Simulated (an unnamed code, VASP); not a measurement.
**Cross-check of BiAs between VASP and the unnamed code**

Wanted: the spread between two codes on one cell, functional and k mesh. The structure shown is the end of the unnamed-code relaxation below.

Calculated with the unnamed code; plane waves, with VASP 6.6.1 beside it; single point at PBE.

The structure was built from a prototype and need not be the compound's stable phase.

## Step 1: Set-up

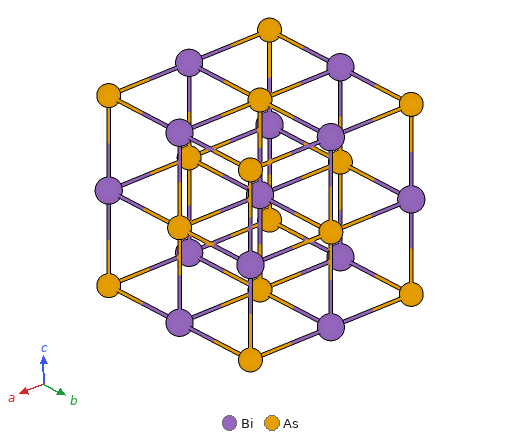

Start, viewed from a free direction; bismuth purple, arsenic orange. This picture shows the conventional cell, with its axes. Some periodic images of atoms are drawn too.

## Step 2: unnamed code: relaxation, PBE

The unnamed code runs on its default PAW (the set named soft_2) files.

This run makes the geometry at which the two programs are then compared.

input.yaml reads:

```yaml
crystal:
  lattice:
    - [2.0759409905, 1.1985450897, 3.7257438]
    - [-2.0759409905, 1.1985450897, 3.7257438]
    - [0.0, -2.3970901794, 3.7257438]
  atoms:
    - { symbol: Bi, position: [0.5, 0.5, 0.5] }
    - { symbol: As, position: [0.0, 0.0, 0.0] }
kpoints:
  mp_grid: { grid: [7, 7, 7] }
scf:
  occupations: { method: fermi_dirac, width: 0.05 }
hamiltonian:
  xc: pbe
output:
  forces: true
  stress: true
relax:
  f_tol: 0.02
  max_steps: 50
  cell: {}
```

The run is started by

```
$ dft run input.yaml --threads 4 --pin off --max-ram 8192MiB --backend cpu --events-out ev --progress --plain --runs-dir out
```

Numbers of over 12 decimals in the logs are rounded to 6 here.

What it wrote:

```text
Engine: dft, aarch64-unknown-linux-gnu
Pseudopotentials: kind: paw
Pseudopotential: Bi, paw, valence charge 15, recommended cutoff 420 eV (normal), Bi.paw
Pseudopotential: As, paw, valence charge 15, recommended cutoff 420 eV (normal), As.paw
Functional definition: PBE
  parameter kappa = 0.804
  parameter beta = 0.066725
  exchange = pbe_x(kappa = kappa, mu = beta*pi^2/3)
  correlation = pbe_c(beta = beta)
Crystal: 2 atoms, lattice volume = 55.620 Å³
Basis set: ecut = 420 eV, 1087 PW (Γ), exchange–correlation on 60×60×60 points (8 copies of the dense FFT grid, shifted against one another)
Bands: 19, of which v1, the nominal top of the filled ones, is band 15 counted from 1 (14 counted from 0)
Symmetry: 12 space group operations
Space group: R-3m (ITA 166), of the structure as read, at distance tolerance 3.8e-5 Å
k-points: 44 of 343
Non-local potential: Bi, projectors of the file, l = 0: 2, l = 1: 2, l = 2: 2, l = 3: 2
Non-local potential: As, projectors of the file, l = 0: 2, l = 1: 2, l = 2: 3, l = 3: 1
PAW form: soft (Blöchl's): semilocal exchange-correlation on the pseudo side does not see the compensation charge
PAW one-centre angular grid: Bi, 590 points (default); XC on 64 Gauss nodes
PAW one-centre angular grid: As, 590 points (default); XC on 64 Gauss nodes
Initial density: superposition of atomic densities (neutral atoms: chi_scale 0, normalization atom), corrected by the library's trained network
Initial wavefunctions: pseudopotential atomic-orbital guess
Functional: x = pbe(κ = 0.804, μ = 0.219515), c = pbe(β = 0.066725)
SCF iter   1: F=—  HF=-17252.614536 eV  |F-HF|=—  |Δ(HF+E_count)|=         —  Δρ=1.05e-3  dr2=7.37e-4  ethr=1.77e-3  ⟨swp⟩=6.1  Hψ=4001  notcnv=0
preconditioner: auto → Kerker (q_TF=auto, 2.462 Å⁻¹)  [metal: Δε(μ)=0.082 eV  Ē_g=9.250 eV  σ=0.050 eV  W_gap=0.38  n_scr=14 (ndim 8)  ℏωp=15.7 eV  f_vac=0.000  D(μ)=0.74/eV (n_scr^D=0)]
SCF iter   2: F=—  HF=-17252.613442 eV  |F-HF|=—  |Δ(HF+E_count)|=   1.09e-3  Δρ=4.58e-4  dr2=1.28e-4  ethr=2.46e-6  ⟨swp⟩=2.2  Hψ=1833  notcnv=0
SCF iter   3: F=—  HF=-17252.613446 eV  |F-HF|=—  |Δ(HF+E_count)|=   3.52e-6  Δρ=1.88e-4  dr2=2.32e-5  ethr=4.27e-7  ⟨swp⟩=2.2  Hψ=1270  notcnv=0
SCF iter   4: F=—  HF=-17252.613446 eV  |F-HF|=—  |Δ(HF+E_count)|=   5.27e-8  Δρ=6.23e-5  dr2=1.76e-6  ethr=7.72e-8  ⟨swp⟩=2.0  Hψ=992  notcnv=0
SCF iter   5: F=—  HF=-17252.613447 eV  |F-HF|=—  |Δ(HF+E_count)|=   6.88e-7  Δρ=2.93e-5  dr2=4.13e-7  ethr=5.87e-9  ⟨swp⟩=2.1  Hψ=1298  notcnv=0
SCF iter   6: F=-17252.613447 eV  HF=-17252.613447 eV  |F-HF|=5.89e-9  |Δ(HF+E_count)|=   4.53e-7  Δρ=6.12e-6  dr2=2.28e-8  ethr=3.33e-10  ⟨swp⟩=5.0  Hψ=3219  notcnv=0
SCF 1 converged in 6 iterations: F = -17252.613447 eV  dr2 = 2.28e-8
  greatest PAW one-centre occupation: 0.999 electrons in one spin orbital (limit 2), on the As atom at site 1 (counted from 0), in its partial waves of l = 2
relax step   1: F+E_penalty+E_count = -17252.61344717 eV  Δ(F+E_penalty+E_count) = +0.000e0 eV  max|allowed force component| = 5.469e-29 eV/Å  Δτ_max = 0.0000 Å  P = -1.040 GPa  Ω = 55.620 Å³  (6 SCF iters, dr2 threshold 1.00e-7 eV, accepted)
[...]
relax step   3: F+E_penalty+E_count = -17252.66467973 eV  Δ(F+E_penalty+E_count) = -1.800e-3 eV  max|allowed force component| = 6.732e-29 eV/Å  Δτ_max = 0.0000 Å  P = -0.125 GPa  Ω = 54.938 Å³  energy of the carried Pulay correction = +1.312e-4 eV  (6 SCF iters, dr2 threshold 2.00e-7 eV, accepted)
[...]
relax step   4: F+E_penalty+E_count = -17252.66994626 eV  Δ(F+E_penalty+E_count) = -5.267e-3 eV  max|allowed force component| = 1.604e-29 eV/Å  Δτ_max = 0.0000 Å  P = -0.005 GPa  Ω = 54.839 Å³  energy of the carried Pulay correction = +1.484e-4 eV  (6 SCF iters, dr2 threshold 2.00e-7 eV, accepted)
[...]
relax step   5: F+E_penalty+E_count = -17252.67003940 eV  Δ(F+E_penalty+E_count) = -9.313e-5 eV  max|allowed force component| = 3.576e-29 eV/Å  Δτ_max = 0.0000 Å  P = +0.001 GPa  Ω = 54.834 Å³  energy of the carried Pulay correction = +1.492e-4 eV  (6 SCF iters, dr2 threshold 5.06e-8 eV, accepted)
[...]
relax step   6: F+E_penalty+E_count = -17252.66995847 eV  Δ(F+E_penalty+E_count) = +8.092e-5 eV  max|allowed force component| = 2.314e-29 eV/Å  Δτ_max = 0.0000 Å  P = -0.000 GPa  Ω = 54.834 Å³  stress off target by 1.01e-2 GPa  SCF on the basis re-selected at this cell (its energy is not comparable with the rows above)  (6 SCF iters)
basis re-selected at this cell: Δ(F+E_penalty+E_count) = +8.092e-5 eV, ΔP = -0.002 GPa vs the last step (what re-selecting the basis moved, of the pressure what is left beyond the Pulay correction that the steps carried, after the strain that the cell walked since its last selection, with what the two solves' SCF thresholds leave and, on support functions, any second-order correction that the steps lacked; it is no m [...]
SCF converged after 6 iterations
Free energy (F): -17252.669958 eV
Harris-Foulkes:  -17252.669958 eV  (|F-HF|=0.00e0)
Internal energy: -17252.669621 eV  (E = F + TS)
E sigma→0 (E₀):  -17252.669790 eV
Entropy (-TS):   -0.000338 eV (-0.169 meV/atom)
Fermi energy:    10.438794 eV
--- Per-component energies (eV) ---
  E_band       = -328.249177
  E_kinetic    = 403.733480
  E_local      = -3193.750927  (includes V_loc(G=0)·N_el)
  E_nonlocal   = -110.034290
  E_hartree    = 1424.210546
  E_xc         = -230.490123
  E_vxc        = -223.377962  (∫ρ·V_xc dr)
  E_paw        = -12497.738620  (= ΣΔE_a)
  E_vpaw       = -53.240145  (= ΣTr[D̂ρ^β])
  E_aug_tail   = -0.000430  (compensation charges beyond the density's cutoff)
  E_ewald      = -3048.599257
  E_smearing   = -0.000338  (= −TS)
  E_closure    = 0.000000  (closes the sum)
  Σ components = -17252.669958   (vs F -17252.669958, Δ=0.00e0)
--- Forces (eV/Å), atoms counted from 1 ---
  atom   1  Bi    -0.00000000     0.00000000     0.00000000
  atom   2  As    -0.00000000    -0.00000000     0.00000000
  max |Σ_I F_I| component: 8.84e-29 eV/Å
--- Stress (GPa, compression-positive) ---
        0.004721       0.000000      -0.000000
        0.000000       0.004721      -0.000000
       -0.000000      -0.000000      -0.010121
  P = ⅓ Tr σ = -0.0002 GPa (-0.002 kbar)
--- Relaxed structure (5 steps of the walk, 5 accepted, 1 SCFs on fresh bases) ---
  F+E_penalty+E_count = -17252.66995847 eV   max|allowed force component| = 2.314e-29 eV/Å   (the final SCF, on the basis selected at the relaxed cell)
  cell:  # Å, volume = 54.8336 Å³
    - [2.132004, 1.230913, 3.482409]
    - [-2.132004, 1.230913, 3.482409]
    - [0, -2.461827, 3.482409]
  atoms:
    - { symbol: Bi, position: [0.500000, 0.500000, 0.500000] }
    - { symbol: As, position: [0, 0, 0] }
```

Run time: 4 s. Hardware: 4 threads of Arm Neoverse V1, shared host; peak memory 0.39 GiB.

## Step 3: VASP: single point, PBE

The same cell, functional, mesh and smearing now go to VASP, with its own data sets and cutoff.

Lines of VASP's logs that name or quote its potential files are left out.

INCAR reads:

```
SYSTEM = BiAs
PREC = Accurate
ENCUT = 400
EDIFF = 1E-06
NELM = 100
ISMEAR = -1
SIGMA = 0.05
LREAL = .FALSE.
ALGO = Normal
GGA = PE
NBANDS = 16
LORBIT = 11
LWAVE = .FALSE.
LCHARG = .FALSE.
KPAR = 2
ISIF = 2
```

POSCAR reads:

```
BiAs
1.0
    2.1320044193      1.2309133254      3.4824086272
   -2.1320044193      1.2309133254      3.4824086272
    0.0000000000     -2.4618266508      3.4824086272
Bi As
1 1
Direct
    0.5000000000      0.5000000000      0.5000000000
    0.0000000000      0.0000000000      0.0000000000
```

KPOINTS reads:

```
Automatic mesh
0
Gamma
7 7 7
0 0 0
```

PAW data sets: Bi_d and As (PBE family, release 64).

The run is started by

```
$ mpirun -np 2 vasp_std
```

What it wrote:

```text
[banner, memory and clock lines left out]
running    2 mpi-ranks, on    1 nodes
 distrk:  each k-point on    1 cores,    2 groups
 distr:  one band on    1 cores,    1 groups

 POSCAR found type information on POSCAR BiAs
 POSCAR found :  2 types and       2 ions
 LDA part: xc-table for (Slater+PW92), standard interpolation
 POSCAR, INCAR and KPOINTS ok, starting setup
 FFT: planning ... GRIDC
 FFT: planning ... GRID_SOFT
 FFT: planning ... GRID
 WAVECAR not read
 entering main loop
       N       E                     dE             d eps       ncg     rms          rms(c)
DAV:   1     0.135911757561E+03    0.13591E+03   -0.91999E+03  1408   0.112E+03
DAV:   2    -0.436349386791E-02   -0.13592E+03   -0.13355E+03  1608   0.312E+02
DAV:   3    -0.853271606070E+01   -0.85284E+01   -0.85114E+01  1752   0.811E+01
DAV:   4    -0.872321187134E+01   -0.19050E+00   -0.19047E+00  1792   0.141E+01
DAV:   5    -0.872935661751E+01   -0.61447E-02   -0.61446E-02  1856   0.215E+00    0.230E+00
DAV:   6    -0.853782321640E+01    0.19153E+00   -0.72105E-01  2064   0.476E+00    0.115E+00
DAV:   7    -0.854225391707E+01   -0.44307E-02   -0.61928E-02  1624   0.121E+00    0.577E-01
DAV:   8    -0.854351351015E+01   -0.12596E-02   -0.61473E-03  1784   0.684E-01    0.823E-02
DAV:   9    -0.854334674051E+01    0.16677E-03   -0.17594E-03  1896   0.272E-01    0.534E-02
DAV:  10    -0.854335811568E+01   -0.11375E-04   -0.13576E-04  1696   0.722E-02    0.225E-02
DAV:  11    -0.854335919573E+01   -0.10801E-05   -0.38477E-05  1952   0.411E-02    0.812E-03
DAV:  12    -0.854335850433E+01    0.69141E-06   -0.38272E-06  1736   0.116E-02
   1 F= -.85433585E+01 E0= -.85431863E+01  d E =-.344498E-03
```

Parts of OUTCAR (step 3):

```text
ion  position               nearest neighbor table
   1  0.500  0.500  0.500-   2 3.02   2 3.02   2 3.02   2 3.02   2 3.02   2 3.02
   2  0.000  0.000  0.000-   1 3.02   1 3.02   1 3.02   1 3.02   1 3.02   1 3.02

  LATTYP: Found a trigonal (rhomboedric) cell.
 ALAT       =     4.2647110459
 COS(alpha) =     0.5001646418

 Subroutine GETGRP returns: Found 12 space group operations
 (whereof 12 operations were pure point group operations)

The static configuration has the point symmetry D_3d.

 Found     44 irreducible k-points:

   k-points           NKPTS =     44   k-points in BZ     NKDIM =     44   number of bands    NBANDS=     16

   dimension x,y,z NGX =    28 NGY =   28 NGZ =   28
   dimension x,y,z NGXF=    56 NGYF=   56 NGZF=   56

   ENCUT  =  400.0 eV  29.40 Ry    5.42 a.u.   6.95  6.95  6.95*2*pi/ulx,y,z

   NELECT =      20.0000    total number of electrons

 k-points in reciprocal lattice and weights: Automatic mesh
   0.00000000  0.00000000  0.00000000       0.003
   0.14285714 -0.00000000 -0.00000000       0.017
   0.28571429 -0.00000000  0.00000000       0.017
   0.42857143 -0.00000000 -0.00000000       0.017
   0.14285714  0.14285714 -0.00000000       0.017
   0.28571429  0.14285714  0.00000000       0.035
   0.42857143  0.14285714 -0.00000000       0.035
  -0.42857143  0.14285714  0.00000000       0.035
  -0.28571429  0.14285714  0.00000000       0.035
[...]
0.42857143  0.42857143  0.42857143       0.006
  -0.42857143  0.42857143  0.42857143       0.017

 average (electrostatic) potential at core
       1-105.0508       2 -48.3663

 E-fermi :   6.1835

 k-point     1 :       0.0000    0.0000    0.0000
  band No.  band energies     occupation
    ...
      6      -7.4523      2.00000
      7      -0.3683      2.00000
      8       4.6234      2.00000
      9       4.6261      2.00000
     10       4.6261      2.00000
     11       9.8349      0.00000
     12       9.8349      0.00000
     13       9.8360      0.00000
     14      11.9626      0.00000
     15      11.9661      0.00000
    ...

 k-point     2 :       0.1429   -0.0000   -0.0000
  band No.  band energies     occupation
    ...
      6      -7.2280      2.00000
      7      -1.0225      2.00000
      8       4.6879      2.00000
      9       4.6902      2.00000
     10       4.8980      2.00000
     11       8.8612      0.00000
     12       8.9986      0.00000
     13       8.9990      0.00000
     14      11.7355      0.00000
     15      12.3986      0.00000
    ...

 k-point     3 :       0.2857   -0.0000    0.0000
  band No.  band energies     occupation
    ...
      6      -6.5651      2.00000
      7      -2.4638      2.00000
      8       4.9211      2.00000
      9       4.9229      2.00000
     10       5.3282      2.00000
     11       7.4724      0.00000
     12       7.6186      0.00000
     13       7.6187      0.00000
     14      12.3893      0.00000
     15      13.5950      0.00000
    ...

  Total       -0.0071217     -0.0071217     -0.0117928      0.0000000      0.0000000      0.0000000
  in kB       -0.2080884     -0.2080884     -0.3445737      0.0000000      0.0000000      0.0000000
  external PRESSURE =      -0.2535835 kB  Pullay stress =       0.0000000 kB

  energy-cutoff  :      400.00
  volume of cell :       54.83
      direct lattice vectors                 reciprocal lattice vectors
     2.132004419  1.230913325  3.482408627     0.234521090  0.135400814  0.095719190
    -2.132004419  1.230913325  3.482408627    -0.234521090  0.135400814  0.095719190
     0.000000000 -2.461826651  3.482408627     0.000000000 -0.270801629  0.095719190

 POSITION                                       TOTAL-FORCE (eV/Angst)
 -----------------------------------------------------------------------------------
      0.00000      0.00000      5.22361        -0.000000      0.000000      0.000000
      0.00000      0.00000      0.00000         0.000000     -0.000000     -0.000000
 -----------------------------------------------------------------------------------
    total drift:                               -0.000000     -0.000000      0.000000

  FREE ENERGIE OF THE ION-ELECTRON SYSTEM (eV)
  ---------------------------------------------------
  free  energy   TOTEN  =        -8.5433585043 eV

  energy  without entropy=       -8.5430140068  energy(sigma->0) =       -8.54318626

 total charge
# of ion       s       p       d       tot
------------------------------------------
    1        1.571   1.173   9.943  12.686
    2        1.282   1.399   0.023   2.704
--------------------------------------------------
tot          2.852   2.572   9.966  15.391

[... 3 further parts left out ...]
```

The run ends at a pressure of -0.03 GPa.

## Step 4: Differences

Known differences besides the PAW data sets themselves: the data sets hold 30 valence electrons in the unnamed code (default PAW (the set named soft_2) files) and 20 in VASP; the cutoff is 420 eV in the unnamed code and 400 eV in VASP; VASP leaves aspherical gradient terms in its spheres out (LASPH is not set), the unnamed code keeps them; the unnamed code's pressure holds a Pulay correction, VASP's none. Total energies have different zeros and are not compared.

Both answers:

```
              quantity  unnamed  VASP  difference
        pressure (GPa)    0.00  -0.03       +0.03
gap on the k mesh (eV)   0.477  0.473      +0.004
```

## Step 5: What came out

| Item | Value |
| --- | --- |
| difference in gap on the k mesh (single point, PBE) | 0.0041 eV |

In words: The difference in gap on the k mesh is 0.0041 eV (single point, PBE), within the 0.08 eV picked in this series as the mark of a large difference. Differences of this kind measure data sets and numerical settings, not the functional's error against experiment.

[Lines on the potential files, build, host, timing and source positions are cut from VASP's logs without a mark.]

[Logs are printed without paths, hosts, clocks, repeated set-up lines and the standing remarks that a program may print on its own settings, such as how far it seeks lower states.]

[Hosts, paths, dates, database ids (printed as entryN), source tags and the programs' standing remarks are cut or masked in the printed files.]
